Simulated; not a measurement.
## Single-point calculation, with input and output: Ir

Ir (Fm-3m, 1 atom in the cell), computed with DFT PBEsol, scalar-relativistic, plane waves, PAW, no spin polarisation.

The structure derives from an entry of the Crystallography Open Database. Figures and captions count atoms from 1; the log counts them from 0 in places.

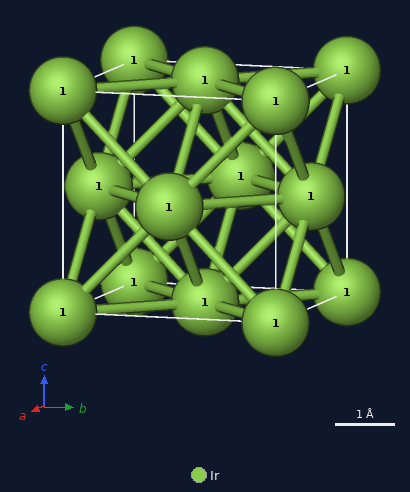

**Figure 1.** The structure (ball-and-stick view of the cell 4 times as large as that of the calculation, set on its symmetry axes, seen slightly off an axis; atoms are numbered from 1 in the order of the input). An atom can appear more than once, as a periodic image. Near neighbours in the periodic cell (some may lie outside the picture): Ir has 12 Ir at 2.71 Å.

Input file
```yaml
crystal:
  lattice:
    - [0.0, 1.9156, 1.9156]
    - [1.9156, 0.0, 1.9156]
    - [1.9156, 1.9156, 0.0]
  atoms:
    - { symbol: Ir, position: [0.0, 0.0, 0.0] }
basis:
  ecutwfc: 420
kpoints:
  mp_grid: { grid: [8, 8, 8] }
hamiltonian:
  xc: pbesol
scf:
  occupations: { method: gaussian, width: 0.1 }
output:
  forces: true
  stress: true
  eigenvalues: true
```

Hardware: 4 threads of AMD EPYC (Zen 5), 32 GiB of memory available, shared host.

Launched with:
```bash
dft run input.yaml --threads 4 --pin off --max-ram 11264MiB --backend cpu --events-out ev --progress --plain --runs-dir out
```

Log
```
Engine: dft, x86_64-unknown-linux-gnu
Pseudopotentials: kind: paw
Pseudopotential: Ir, paw, valence charge 17, recommended cutoff 420 eV (normal), Ir.paw
Functional definition: PBEsol
  exchange = pbesol_x
  correlation = pbesol_c
Crystal: 1 atoms, lattice volume = 14.059 Å³
Basis set: ecut = 420 eV, 283 PW (Γ), exchange–correlation on 40×40×40 points (8 copies of the dense FFT grid, shifted against one another)
Bands: 13, of which v1, the nominal top of the filled ones, is band 9 counted from 1 (8 counted from 0)
Symmetry: 48 space group operations
Space group: Fm-3m (ITA 225), of the structure as read, at distance tolerance 2.4e-5 Å
k-points: 29 of 512
Non-local potential: Ir, projectors of the file, l = 0: 3, l = 1: 2, l = 2: 2, l = 3: 1
PAW form: soft (Blöchl's): semilocal exchange-correlation on the pseudo side does not see the compensation charge
PAW frozen core: Ir, regenerated for the run's functional, and the local potential with it (the file was generated under x = pbe(κ = 0.804, μ = 0.2195149727645171), c = pbe(β = 0.06672455060314922))
PAW one-centre angular grid: Ir, 590 points (default); XC on 64 Gauss nodes
Initial density: superposition of atomic densities (neutral atoms: chi_scale 0, normalization atom), corrected by the library's trained network
Initial wavefunctions: pseudopotential atomic-orbital guess
Functional: x = pbesol(κ = 0.804, μ = 0.12345679012345678), c = pbesol(β = 0.046)
SCF iter   1: F=—  HF=-11798.960748 eV  |F-HF|=—  |Δ(HF+E_count)|=         —  Δρ=7.40e-3  dr2=2.07e-3  ethr=1.77e-3  ⟨swp⟩=5.0  Hψ=1916  notcnv=0
preconditioner: auto → none  [metal: Δε(μ)=0.066 eV  Ē_g=14.269 eV  σ=0.100 eV  W_gap=0.36  n_scr=0 (ndim 8)  ℏωp=29.7 eV  f_vac=0.000  D(μ)=1.79/eV (n_scr^D=26)]
SCF iter   2: F=—  HF=-11798.960242 eV  |F-HF|=—  |Δ(HF+E_count)|=   5.05e-4  Δρ=3.19e-3  dr2=2.24e-4  ethr=1.22e-5  ⟨swp⟩=2.1  Hψ=734  notcnv=0
SCF iter   3: F=—  HF=-11798.960334 eV  |F-HF|=—  |Δ(HF+E_count)|=   9.14e-5  Δρ=9.03e-4  dr2=1.78e-5  ethr=1.32e-6  ⟨swp⟩=1.0  Hψ=365  notcnv=0
SCF iter   4: F=—  HF=-11798.960337 eV  |F-HF|=—  |Δ(HF+E_count)|=   3.10e-6  Δρ=8.46e-5  dr2=2.51e-7  ethr=1.05e-7  ⟨swp⟩=2.0  Hψ=498  notcnv=0
iter 5 did not close the SCF: its close was put off for the readings that it lacked (scf_convergence_deferred on its scf_iter line)
SCF iter   5: F=-11798.960337 eV  HF=-11798.960337 eV  |F-HF|=1.63e-8  |Δ(HF+E_count)|=   2.00e-7  Δρ=1.33e-5  dr2=2.15e-8  ethr=1.48e-9  ⟨swp⟩=2.2  Hψ=521  notcnv=0
SCF iter   6: F=-11798.960337 eV  HF=-11798.960337 eV  |F-HF|=7.82e-10  |Δ(HF+E_count)|=   7.38e-9  Δρ=3.37e-6  dr2=1.10e-9  ethr=1.27e-10  ⟨swp⟩=3.0  Hψ=1261  notcnv=0
SCF 1 converged in 6 iterations: F = -11798.960337 eV  dr2 = 1.10e-9
  greatest PAW one-centre occupation: 1.000 electrons in one spin orbital (limit 2), on the Ir atom at site 0 (counted from 0), in its partial waves of l = 0
SCF converged after 6 iterations
Free energy (F): -11798.960337 eV
Harris-Foulkes:  -11798.960337 eV  (|F-HF|=7.82e-10)
Internal energy: -11798.951276 eV  (E = F + TS)
E sigma→0 (E₀):  -11798.955807 eV
Entropy (-TS):   -0.009061 eV (-9.061 meV/atom)
Fermi energy:    25.912130 eV
--- Per-component energies (eV) ---
  E_band       = -82.314786
  E_kinetic    = 623.607246
  E_local      = -1059.046914  (includes V_loc(G=0)·N_el)
  E_nonlocal   = 75.850609
  E_hartree    = 405.868029
  E_xc         = -266.674365
  E_vxc        = -299.926344  (∫ρ·V_xc dr)
  E_paw        = -9088.753842  (= ΣΔE_a)
  E_vpaw       = -234.536686  (= ΣTr[D̂ρ^β])
  E_aug_tail   = 0.000051  (compensation charges beyond the density's cutoff)
  E_ewald      = -2490.067375
  E_core_change = 0.265285  (= ΣΔE_core)
  E_smearing   = -0.009061  (= −TS)
  E_closure    = 0.000000  (closes the sum)
  Σ components = -11798.960337   (vs F -11798.960337, Δ=0.00e0)
--- Forces (eV/Å), atoms counted from 1 ---
  atom   1  Ir     0.00000000    -0.00000000     0.00000000
  max |Σ_I F_I| component: 2.36e-32 eV/Å
--- Stress (GPa, compression-positive) ---
        1.206166       0.000000       0.000000
       -0.000000       1.206166      -0.000000
       -0.000000       0.000000       1.206166
  P = ⅓ Tr σ = 1.2062 GPa (12.062 kbar)
--- Band table (eV; the first three rows and the last of 29) ---
  k-point 0: bands = ["-67.0468", "-23.4908", "-23.4908", "-23.4908", "14.6086", "21.9140", "21.9140", "21.9140", "24.6733", "24.6733", "39.3909", "44.9497", "44.9497"]
  k-point 1: bands = ["-67.0368", "-23.6139", "-23.5077", "-23.5077", "15.2894", "21.5851", "22.1807", "22.1807", "24.5238", "24.5238", "40.5149", "42.6141", "46.0969"]
  k-point 2: bands = ["-67.0128", "-23.9047", "-23.5482", "-23.5482", "16.8377", "21.3881", "22.3671", "22.3671", "24.8413", "24.8413", "39.2894", "42.1231", "49.0364"]
  k-point 28: bands = ["-66.9562", "-24.0269", "-24.0269", "-23.7994", "19.5209", "20.9073", "20.9073", "24.0313", "27.3749", "34.0180", "34.8991", "34.8991", "39.2200"]
```

Key numbers

| quantity | value |
| --- | --- |
| outcome | converged |
| space group (tolerance 0.01 Å) | Fm-3m (225) |
| electrons treated | 17 |
| free energy | −11798.9603 eV |
| Fermi energy | 25.912 eV |
| gap on the k-point mesh | none (metallic) |
| pressure | 1.21 GPa |
| largest force (length of the vector) | under 0.001 eV/Å |
| peak memory | 0.33 GiB |

Spin–orbit coupling is left out, which matters for Ir.
